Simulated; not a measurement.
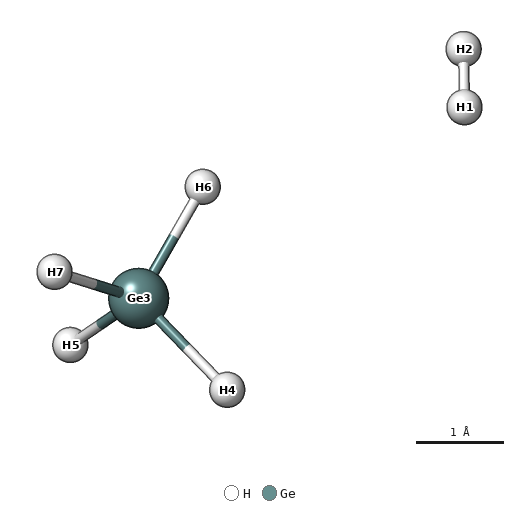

Figure 1. The input geometry (ball-and-stick view, seen at an oblique angle; atoms are numbered from 1 in the order of the input). Sticks mark near contacts. Bond lengths as drawn: Ge–H 1.53 Å and H–H 0.75 Å.

# Single-point calculation of GeH6

System: GeH6.
Method: RHF-CCSD(T), frozen core with filled d shells/def2-TZVPPD.

The geometry: rigid move from PBE0-D4/def2-TZVP.

### Input file
```yaml
crystal:
  periodic: [false, false, false]
  atoms:
    - {symbol: H, position_ang: [0.464956, -0.141293, -2.518941]}
    - {symbol: H, position_ang: [-0.040926, 0.407439, -2.513686]}
    - {symbol: Ge, position_ang: [-0.382247, -0.240016, 4.539143]}
    - {symbol: H, position_ang: [-0.209756, -1.651951, 3.964145]}
    - {symbol: H, position_ang: [-0.544964, -0.324740, 6.062913]}
    - {symbol: H, position_ang: [-1.629182, 0.412150, 3.927583]}
    - {symbol: H, position_ang: [0.853794, 0.604249, 4.202918]}
basis:
  gaussian: {orbitals: "def2-TZVPPD.json"}
correlation: {method: ccsd_t, frozen_orbitals: {Ge: 14, H: 0}}
```

### The program's output
```
Functional definition: HF
  name "HF"
  cite "Fock, Z. Phys. 61, 126 (1930) doi:10.1007/BF01340294"
  parent pbe
  exchange = exact_x
  correlation = 0
864 factors; integrals over basis functions are off by at most 1.0e-3 eV
mean field evaluation 1: about -56566.7118 eV, gradient 1.1e1 eV
mean field evaluation 2: about -56566.7383 eV, gradient 1.1e1 eV
mean field evaluation 4: about -56567.3602 eV, gradient 2.3e0 eV
mean field evaluation 8: about -56567.3683 eV, gradient 1.3e-4 eV
mean field evaluation 16: about -56567.3676 eV, gradient 4.4e-1 eV
mean field -56567.36833200 eV, -2078.8124434616 hartree, gradient 3.3e-6 eV, S^2 0.000000; 0 other end points of the search recorded, 0 dependent functions left out
14 core orbitals not correlated: weight in the atoms' cores, before any rotation towards them, 0.999 or more for the frozen orbitals, at most 0.000 for the correlated occupied ones
reference -56567.36833200 eV, -2078.8124434616 hartree; 5, 5 occupied and 137, 137 virtual orbitals, 864 factors
second order -4.65576360 eV of doubles, -0.00000000 eV of singles
cycle   1  -5.36072618 eV  change   -7.0e-1 eV  update   6.0e-2
cycle   2  -5.63598144 eV  change   -2.8e-1 eV  update   2.1e-2
cycle   3  -5.64364749 eV  change   -7.7e-3 eV  update   4.2e-3
cycle   4  -5.64244320 eV  change    1.2e-3 eV  update   1.3e-3
cycle   5  -5.64198968 eV  change    4.5e-4 eV  update   3.9e-4
cycle   6  -5.64193578 eV  change    5.4e-5 eV  update   9.1e-5
cycle   7  -5.64195046 eV  change   -1.5e-5 eV  update   2.3e-5
cycle   8  -5.64195482 eV  change   -4.4e-6 eV  update   5.1e-6
perturbative correction -0.10079754 eV, -0.0037042411 hartree
Total energy: -56573.11108436 eV, -2079.0234857181 hartree
```

### Results in brief

| quantity | value |
| --- | --- |
| outcome | converged |
| total energy | −56573.1111 eV |
| mean-field energy | −56567.3683 eV |
| CCSD correlation | −5.6420 eV |
| (T) correction | −0.1008 eV |
| T1 diagnostic | 0.009 |
| SCF solution under orbital rotations | stable |
| hardware | 2 CPU threads, shared host |
| wall time | 8.5 s (CPU time 16 s) |
| peak memory | 0.84 GiB |
